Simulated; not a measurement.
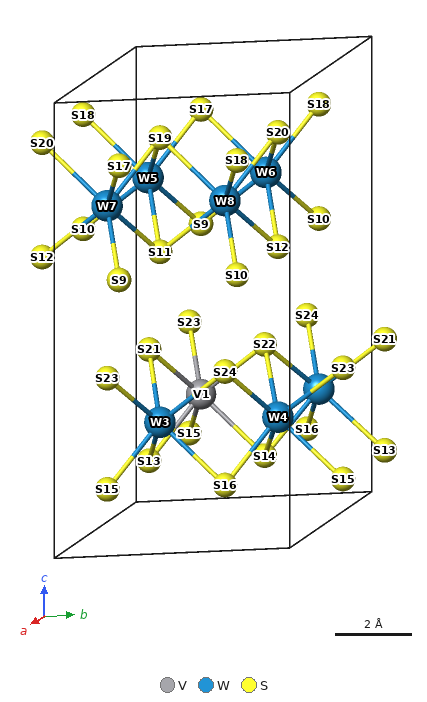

*The structure (ball-and-stick view of the cell of the calculation, seen slightly off an axis; bonded neighbours outside the cell are drawn too; atoms are numbered from 1 in the order of the input).*

Near neighbours in the crystal (not all of them lie inside the picture): V has 6 S at 2.36 Å; W has 6 S at 2.40 to 2.42 Å; S has 3 W at 2.41 to 2.42 Å; S has 1 V at 2.36 Å and 2 W at 2.40 Å.

## Run report: VW7S16, field-gradient calculation (part 1 of 2)

VW7S16 (defect cell, 24 atoms in the cell), computed with DFT, PBE, plane waves, PAW, spin-polarised.

Figures and captions count atoms from 1; the log counts them from 0 in places.

Input file
```yaml
crystal:
  lattice:
    - [6.36, 0.0, 0.0]
    - [-3.18, 5.507921568, 0.0]
    - [0.0, 0.0, 12.5]
  atoms:
    - { symbol: V, position: [0.1675508055, 0.3339805078, 0.25], spin: 1.0 }
    - { symbol: W, position: [0.1681082628, 0.8342610028, 0.25] }
    - { symbol: W, position: [0.667285703, 0.3334509652, 0.25] }
    - { symbol: W, position: [0.6672809594, 0.8342538235, 0.25] }
    - { symbol: W, position: [0.3341847586, 0.1673078588, 0.75] }
    - { symbol: W, position: [0.3341842706, 0.6672732416, 0.75] }
    - { symbol: W, position: [0.8342203448, 0.1673087747, 0.75] }
    - { symbol: W, position: [0.8341973942, 0.6672972439, 0.75] }
    - { symbol: S, position: [0.167530034, 0.3339632949, 0.6245165512] }
    - { symbol: S, position: [0.1676436351, 0.8340202318, 0.6244808422] }
    - { symbol: S, position: [0.6674739855, 0.3338521581, 0.6244813479] }
    - { symbol: S, position: [0.6674737316, 0.8340188333, 0.6244814506] }
    - { symbol: S, position: [0.3310459075, 0.170503474, 0.1279159171] }
    - { symbol: S, position: [0.331037629, 0.6609468544, 0.1279150605] }
    - { symbol: S, position: [0.8405766932, 0.1704991282, 0.1279179232] }
    - { symbol: S, position: [0.8342343522, 0.6673321141, 0.1253560571] }
    - { symbol: S, position: [0.167530034, 0.3339632949, 0.8754834488] }
    - { symbol: S, position: [0.1676436351, 0.8340202318, 0.8755191578] }
    - { symbol: S, position: [0.6674739855, 0.3338521581, 0.8755186521] }
    - { symbol: S, position: [0.6674737316, 0.8340188333, 0.8755185494] }
    - { symbol: S, position: [0.3310459075, 0.170503474, 0.3720840829] }
    - { symbol: S, position: [0.331037629, 0.6609468544, 0.3720849395] }
    - { symbol: S, position: [0.8405766932, 0.1704991282, 0.3720820768] }
    - { symbol: S, position: [0.8342343522, 0.6673321141, 0.3746439429] }
magnetization:
  spin_polarized: true
kpoints:
  mp_grid: { grid: [4, 4, 2] }
scf:
  occupations: { method: fermi_dirac, width: 0.01 }
hamiltonian:
  xc: pbe
  pseudopotentials: { kind: paw }
output:
  forces: true
  stress: true
  populations: true
  efg:
    quadrupole_moments_barn: { V: -0.052, S: -0.0694 }
    contact_densities: true
basis:
  ecutrho_ratio: 8
```

Machine: 4 threads of Arm Neoverse V1, 24 GiB of memory available, shared host.

Launched with:
```bash
dft run input.yaml --threads 4 --pin off --max-ram 8192MiB --backend cpu --events-out ev --progress --plain --runs-dir out
```

What the program printed
```
Warning: at least one further symmetry operation maps every atom of the structure, as the run holds it, onto an atom to within 2.29e-5 (fractional), and is not used: no operation is sought that the atoms, as the run holds them, miss by more than 2.00e-5, twice crystal.symmetry.tolerance (1.0e-5). The run uses 2 unitary operations. The run imposes no operation that its atoms and lattice do not hold. Figures that only the operations left out would make equal are not made equal, and some can differ by far more than the structure misses those operations by: interpolated phonon frequencies and what the tetrahedron methods give by atom among them (crystal.symmetry.tolerance lists what is known). If the more symmetric structure is meant (of a frozen-density pass: in the run whose state it reads), write the positions to more decimals or symmetrise them. If the atoms are displaced on purpose, the operation is rightly left out
W: output.efg is read without spin–orbit coupling, which moves field gradients at and beside such atoms by some per cent and up to a factor of two; PAW files take it under magnetization.noncollinear and magnetization.spin_orbit
Engine: dft, aarch64-unknown-linux-gnu
Pseudopotentials: kind: paw
Pseudopotential: V, paw, valence charge 13, recommended cutoff 420 eV (normal), V.paw
Pseudopotential: W, paw, valence charge 14, recommended cutoff 420 eV (normal), W.paw
Pseudopotential: S, paw, valence charge 6, recommended cutoff 420 eV (normal), S.paw
Functional definition: PBE
  parameter kappa = 0.804
  parameter beta = 0.06672455060314922
  exchange = pbe_x(kappa = kappa, mu = beta*pi^2/3)
  correlation = pbe_c(beta = beta)
Crystal: 24 atoms, lattice volume = 437.880 Å³
Basis set: ecut = 420 eV, 8585 PW (Γ), exchange–correlation on 128×128×240 points (8 copies of the dense FFT grid, shifted against one another)
Bands: 128, of which v1, the nominal top of the filled ones, is band 104 counted from 1 (103 counted from 0)
Symmetry: 2 space group operations
Space group: Pm (ITA 6), of the structure as read, at distance tolerance 7.6e-5 Å
Magnetic group: BNS 6.18 (UNI 25), of the structure as read, at distance tolerance 7.6e-5 Å
k-points: 20 of 32 (time reversal used)
Non-local potential: V, projectors of the file, l = 0: 3, l = 1: 2, l = 2: 3, l = 3: 1
Non-local potential: W, projectors of the file, l = 0: 3, l = 1: 2, l = 2: 2, l = 3: 1
Non-local potential: S, projectors of the file, l = 0: 2, l = 1: 2, l = 2: 2
PAW form: soft (Blöchl's): semilocal exchange-correlation on the pseudo side does not see the compensation charge
PAW one-centre angular grid: V, 590 points (default); XC on 64 Gauss nodes
PAW one-centre angular grid: W, 590 points (default); XC on 64 Gauss nodes
PAW one-centre angular grid: S, 110 points (default); XC on 64 Gauss nodes
Starting moments: Σ|m| = 1 μB on 1 of 24 sites
Initial wavefunctions: pseudopotential atomic-orbital guess
Functional: x = pbe(κ = 0.804, μ = 0.2195149727645171), c = pbe(β = 0.06672455060314922)
SCF iter   1: F=—  HF=-90065.440441 eV  |F-HF|=—  |Δ(HF+E_count)|=         —  Δρ=3.53e-2 (↑3.53e-2 ↓3.32e-2)  dr2=7.41e1  dr2_m=3.68e-2  M=0.861 μB ∫|m|=1.177 μB  β_m=0.30  ethr=3.10e-3  ⟨swp⟩=6.0  Hψ=21507  notcnv=0  defer=34
Mixer restart at iter 1: flushing history
preconditioner: auto → Kerker (q_TF=auto, 2.408 Å⁻¹)  [metal: Δε(μ)=0.018 eV  Ē_g=8.397 eV  σ=0.010 eV  W_gap=0.41  n_scr=110 (ndim 8)  ℏωp=21.2 eV  f_vac=0.005  D(μ)=24.95/eV (n_scr^D=258)]
spin=Collinear: Kerker preconditioning applied to the charge; magnetization (m = ρ↑ − ρ↓) channel mixes plain (no charge-response kernel on spin).
SCF iter   2: F=—  HF=-90064.000042 eV  |F-HF|=—  |Δ(HF+E_count)|=    1.44e0  Δρ=2.38e-2 (↑1.86e-2 ↓2.38e-2)  dr2=3.62e1  dr2_m=1.55e-1  M=0.501 μB ∫|m|=0.748 μB  β_m=0.49  ethr=3.10e-3  ⟨swp⟩=3.0  Hψ=10175  notcnv=0  defer=718
preconditioner: auto → Resta (q_TF=auto, 2.408 Å⁻¹)  ε∞=7.6  [insulator: Δε(μ)=0.034 eV  Ē_g=8.254 eV  σ=0.010 eV  W_gap=0.65  n_scr=110 (ndim 8)  ℏωp=21.2 eV  f_vac=0.005  D(μ)=7.69/eV (n_scr^D=36)  ε∞_Penn≈7.6]
spin=Collinear: Resta preconditioning applied to the charge; magnetization (m = ρ↑ − ρ↓) channel mixes plain (no charge-response kernel on spin).
SCF iter   3: F=—  HF=-90059.818902 eV  |F-HF|=—  |Δ(HF+E_count)|=    4.18e0  Δρ=8.99e-3 (↑7.77e-3 ↓8.99e-3)  dr2=6.17e0  dr2_m=8.41e-2  M=0.023 μB ∫|m|=0.260 μB  β_m=0.63  ethr=3.10e-3  ⟨swp⟩=3.1  Hψ=8245  notcnv=0  defer=705
SCF iter   4: F=—  HF=-90058.353840 eV  |F-HF|=—  |Δ(HF+E_count)|=    1.47e0  Δρ=7.87e-3 (↑7.87e-3 ↓7.66e-3)  dr2=1.38e0  dr2_m=3.91e-4  M=-0.018 μB ∫|m|=0.077 μB  β_m=0.60  ethr=2.98e-3  ⟨swp⟩=3.0  Hψ=7998  notcnv=0  defer=691
SCF iter   5: F=—  HF=-90058.920635 eV  |F-HF|=—  |Δ(HF+E_count)|=   5.67e-1  Δρ=3.14e-3 (↑3.14e-3 ↓2.40e-3)  dr2=2.47e-1  dr2_m=1.57e-3  M=0.018 μB ∫|m|=0.078 μB  β_m=0.71  ethr=6.69e-4  ⟨swp⟩=2.6  Hψ=9338  notcnv=0  defer=682
SCF iter   6: F=—  HF=-90058.965448 eV  |F-HF|=—  |Δ(HF+E_count)|=   4.48e-2  Δρ=1.28e-3 (↑1.28e-3 ↓1.27e-3)  dr2=2.56e-2  dr2_m=3.04e-3  M=0.025 μB ∫|m|=0.060 μB  β_m=0.85  ethr=1.19e-4  ⟨swp⟩=3.9  Hψ=7370  notcnv=0  defer=646
SCF iter   7: F=—  HF=-90058.971074 eV  |F-HF|=—  |Δ(HF+E_count)|=   5.63e-3  Δρ=6.50e-4 (↑6.25e-4 ↓6.50e-4)  dr2=3.00e-2  dr2_m=6.53e-5  M=0.022 μB ∫|m|=0.033 μB  β_m=0.77  ethr=1.24e-5  ⟨swp⟩=3.5  Hψ=8364  notcnv=0  defer=604
SCF iter   8: F=—  HF=-90058.969844 eV  |F-HF|=—  |Δ(HF+E_count)|=   1.23e-3  Δρ=3.33e-4 (↑2.58e-4 ↓3.33e-4)  dr2=4.51e-3  dr2_m=3.23e-5  M=0.012 μB ∫|m|=0.020 μB  β_m=0.72  ethr=1.24e-5  ⟨swp⟩=2.9  Hψ=7471  notcnv=0  defer=604
SCF iter   9: F=—  HF=-90058.969970 eV  |F-HF|=—  |Δ(HF+E_count)|=   1.25e-4  Δρ=1.05e-4 (↑8.39e-5 ↓1.05e-4)  dr2=1.84e-4  dr2_m=1.02e-5  M=0.010 μB ∫|m|=0.016 μB  β_m=0.86  ethr=2.18e-6  ⟨swp⟩=2.0  Hψ=7226  notcnv=0  defer=604
SCF iter  10: F=—  HF=-90058.970202 eV  |F-HF|=—  |Δ(HF+E_count)|=   2.33e-4  Δρ=7.44e-5 (↑7.44e-5 ↓4.36e-5)  dr2=1.04e-4  dr2_m=1.49e-6  M=0.007 μB ∫|m|=0.009 μB  β_m=0.79  ethr=8.87e-8  ⟨swp⟩=2.0  Hψ=9100  notcnv=0  defer=604
SCF iter  11: F=—  HF=-90058.970225 eV  |F-HF|=—  |Δ(HF+E_count)|=   2.23e-5  Δρ=1.91e-5 (↑1.91e-5 ↓1.82e-5)  dr2=5.46e-6  dr2_m=6.30e-7  M=0.006 μB ∫|m|=0.007 μB  β_m=0.85  ethr=5.03e-8  ⟨swp⟩=2.0  Hψ=8638  notcnv=0  defer=604
SCF iter  12: F=—  HF=-90058.970228 eV  |F-HF|=—  |Δ(HF+E_count)|=   2.93e-6  Δρ=1.44e-5 (↑1.44e-5 ↓1.15e-5)  dr2=4.11e-6  dr2_m=3.28e-7  M=0.004 μB ∫|m|=0.005 μB  β_m=0.80  ethr=2.64e-9  ⟨swp⟩=2.0  Hψ=7984  notcnv=0  defer=604
SCF iter  13: F=—  HF=-90058.970228 eV  |F-HF|=—  |Δ(HF+E_count)|=   9.45e-8  Δρ=1.01e-5 (↑1.01e-5 ↓5.78e-6)  dr2=8.37e-7  dr2_m=1.75e-7  M=0.003 μB ∫|m|=0.004 μB  β_m=0.84  ethr=1.99e-9  ⟨swp⟩=2.0  Hψ=7339  notcnv=0  defer=604
SCF iter  14: F=—  HF=-90058.970228 eV  |F-HF|=—  |Δ(HF+E_count)|=   1.67e-7  Δρ=5.88e-6 (↑3.89e-6 ↓5.88e-6)  dr2=1.93e-7  dr2_m=8.01e-8  M=0.002 μB ∫|m|=0.002 μB  β_m=0.92  ethr=4.04e-10  ⟨swp⟩=2.0  Hψ=8982  notcnv=0  defer=604
SCF iter  15: F=—  HF=-90058.970228 eV  |F-HF|=—  |Δ(HF+E_count)|=   5.75e-8  Δρ=3.15e-6 (↑3.15e-6 ↓1.90e-6)  dr2=1.25e-7  dr2_m=1.60e-8  M=0.001 μB ∫|m|=0.001 μB  β_m=0.96  ethr=9.34e-11  ⟨swp⟩=2.0  Hψ=8984  notcnv=0  defer=604
SCF iter  16: F=—  HF=-90058.970228 eV  |F-HF|=—  |Δ(HF+E_count)|=   3.84e-8  Δρ=2.81e-6 (↑2.81e-6 ↓1.95e-6)  dr2=1.77e-7  dr2_m=1.74e-9  M=0.000 μB ∫|m|=0.000 μB  β_m=0.74  ethr=6.03e-11  ⟨swp⟩=2.0  Hψ=8560  notcnv=0  defer=604
SCF iter  17: F=—  HF=-90058.970228 eV  |F-HF|=—  |Δ(HF+E_count)|=   1.52e-8  Δρ=8.94e-7 (↑8.94e-7 ↓6.08e-7)  dr2=1.84e-8  dr2_m=1.68e-10  M=0.000 μB ∫|m|=0.000 μB  β_m=0.77  ethr=6.03e-11  ⟨swp⟩=2.0  Hψ=8096  notcnv=0  defer=604
SCF iter  18: F=-90058.970228 eV  HF=-90058.970228 eV  |F-HF|=1.75e-9  |Δ(HF+E_count)|=   3.41e-9  Δρ=2.92e-7 (↑2.71e-7 ↓2.92e-7)  dr2=3.86e-9  dr2_m=7.00e-12  M=-0.000 μB ∫|m|=0.000 μB  ethr=8.89e-12  ⟨swp⟩=9.0  Hψ=22696  notcnv=0
SCF 1 converged in 18 iterations: F = -90058.970228 eV  dr2 = 3.86e-9
  greatest PAW one-centre occupation: 1.000 electrons in one spin orbital (limit 2), on the V atom at site 0 (counted from 0), in its partial waves of l = 0
```

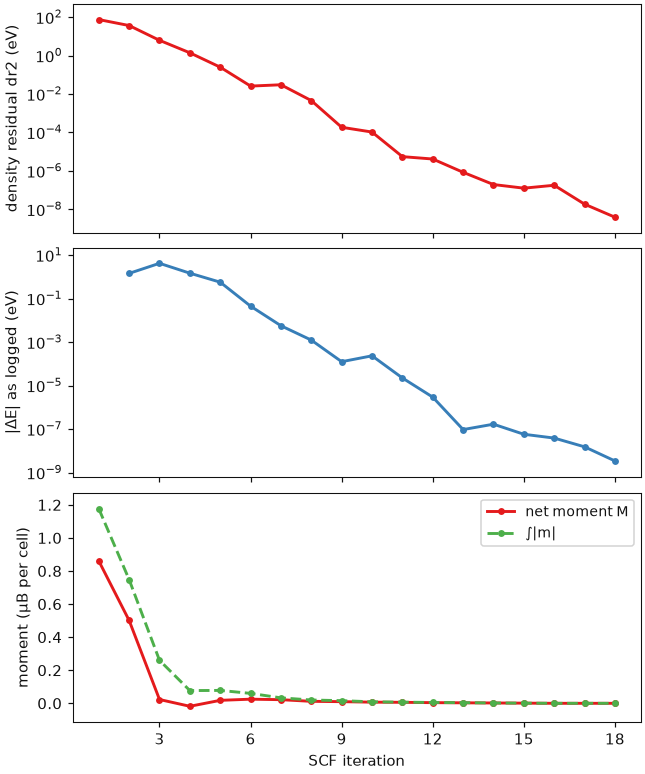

*Convergence of the self-consistent field: density residual dr2, size of the energy change and magnetic moment against the SCF iteration.*

The residual falls almost steadily, with no more than small rises. The net moment goes from 0.9 to 0.0 μB per cell, and ∫|m| falls to zero.

```
WARN: the starting moments were not kept: the SCF closed with an absolute magnetisation of 1.8e-5 μB, where they sum to 1 μB in size (1 site). That is at most 0.1 of that sum. Measured as dr2_m measures the in/out step, that magnetisation stands 1.7e-11 eV from none, at or under the dr2_threshold of 1.0e-7 eV: it is no larger than a step whose dr2_m would equal this threshold. The system may hold no moment; this SCF shows only that its start led to no more than that. To try another start: raise the starting moments (crystal.atoms[].spin, magnetization.per_species, magnetization.initial_magnetization, or on a non-collinear deck that types none of these the spinor_matrix: blocks that start its atoms; where the total moment is fixed, keep their sum and leave initial_magnetization as it is; typed ones take the place of any that the run laid by itself, positive ones on a crystal's lanthanoids without a Hubbard term where scf.initial_density.shell_occupations: [] is typed) or, if the notice of its spin-set hold's release reads "site moments contracting" or "site moments show no strong build", lengthen the hold (scf.mixing.spin_hold: { on: { confirm: 4 } }). Each may lead to a state that holds a moment. A second SCF, from the converged charge density, with the starting moments and any scf.initial_density.shell_occupations laid on it anew, would have followed, and was not run: the deck does not ask for one (magnetization.retry_lost_moments is false, the default). To let it run, set magnetization.retry_lost_moments: true and run the deck again, where that key's refused combinations let it; where memory then withholds it, that run's warning says so.
SCF converged after 18 iterations
Magnetization: -0.0000 μB (103.5000 up, 103.5000 down)
Absolute magnetization: 0.0000 μB (∫|ρ↑−ρ↓|, with the PAW one-centre terms)
Spin contamination: 0.0000 ħ² per cell (⟨S²⟩ above its minimum at these occupations)
Per-site moments (μB) at R_I (Å): [(-2.5591569457700372e-6, 0.9737204910718488), (-2.0754522621107264e-6, 0.9899838529071666), (-2.0676580446763566e-6, 0.9899773953821119), (-2.0837442332973483e-6, 0.989981865143294), (7.880096623786626e-8, 0.9960537353174667), (7.680444278108767e-8, 0.9960533656531183), (7.456134068937742e-8, 0.9960529208555318), (8.133274800783582e-9, 0.996404659136178), (-3.822955653741108e-8, 0.9960529208555318), (-3.038908456821591e-8, 0.9961344655250232), (-3.014505675699645e-8, 0.9961355348454414), (-3.033213380898196e-8, 0.9961355954929195), (-1.2773186403235616e-7, 0.9737276707917196), (-1.2816626209269114e-7, 0.9737204910718488), (-1.2591928200112046e-7, 0.9737244095599984), (5.627693044903455e-9, 0.9942242272587813), (-3.822955656776168e-8, 0.9960529208555319), (-3.0389084572742604e-8, 0.9961344655250232), (-3.0145056774378624e-8, 0.9961355348454414), (-3.033213384753183e-8, 0.9961355954929195), (-1.277318640477314e-7, 0.9737276707917196), (-1.2816626212266414e-7, 0.9737204910718488), (-1.259192820512691e-7, 0.9737244095599984), (5.627692986892551e-9, 0.9942242272587813)]
Free energy (F): -90058.970228 eV
Harris-Foulkes:  -90058.970228 eV  (|F-HF|=1.75e-9)
Internal energy: -90058.967455 eV  (E = F + TS)
E sigma→0 (E₀):  -90058.968842 eV
Entropy (-TS):   -0.002773 eV (-0.116 meV/atom)
Fermi energy:    10.496088 eV
--- Per-component energies (eV) ---
  E_band       = -1631.475266
  E_kinetic    = 5213.528005
  E_local      = -14974.535366  (includes V_loc(G=0)·N_el)
  E_nonlocal   = 411.085521
  E_hartree    = 6058.186430
  E_xc         = -3559.926783
  E_vxc        = -3245.787439  (∫ρ·V_xc dr)
  E_paw        = -70654.408690  (= ΣΔE_a)
  E_vpaw       = -1152.137506  (= ΣTr[D̂ρ^β])
  E_aug_tail   = -0.000008  (compensation charges beyond the density's cutoff)
  E_ewald      = -12552.896563
  E_smearing   = -0.002773  (= −TS)
  E_closure    = -0.000000  (closes the sum)
  Σ components = -90058.970228   (vs F -90058.970228, Δ=0.00e0)
--- Forces (eV/Å), atoms counted from 1 ---
  atom   1  V      0.00009743     0.00005700     0.00000000
  atom   2  W      0.00308740     0.00173249     0.00000000
  atom   3  W      0.00017592    -0.00363271     0.00000000
  atom   4  W     -0.00327997     0.00202851     0.00000000
  atom   5  W     -0.00004886     0.00015940     0.00000000
  atom   6  W      0.00012563    -0.00007247     0.00000000
  atom   7  W      0.00001825     0.00000290     0.00000000
  atom   8  W      0.00006023     0.00003899     0.00000000
  atom   9  S     -0.00000961    -0.00000751     0.00010659
  atom  10  S     -0.00011364    -0.00006366    -0.00010046
  atom  11  S      0.00004468     0.00001671    -0.00016134
  atom  12  S      0.00003368     0.00003394    -0.00016696
  atom  13  S      0.00111341    -0.00077273    -0.00040243
  atom  14  S      0.00000014     0.00174443    -0.00020436
  atom  15  S     -0.00103184    -0.00073202    -0.00064297
  atom  16  S     -0.00015445    -0.00037698     0.00118618
  atom  17  S     -0.00000961    -0.00000751    -0.00010659
  atom  18  S     -0.00011364    -0.00006366     0.00010046
  atom  19  S      0.00004468     0.00001671     0.00016134
  atom  20  S      0.00003368     0.00003394     0.00016696
  atom  21  S      0.00111341    -0.00077273     0.00040243
  atom  22  S      0.00000014     0.00174443     0.00020436
  atom  23  S     -0.00103184    -0.00073202     0.00064297
  atom  24  S     -0.00015445    -0.00037698    -0.00118618
  max |Σ_I F_I| component: 1.51e-6 eV/Å
--- Stress (GPa, compression-positive) ---
        1.740143       0.000022       0.000000
        0.000022       1.740009       0.000000
        0.000000       0.000000       1.659169
  P = ⅓ Tr σ = 1.7131 GPa (17.131 kbar)
```

Cost: the run behind this (24 atoms in its input) took 2.7 min (wall time) on 4 threads of Arm Neoverse V1. The machine was shared with other jobs. The program was a development build.
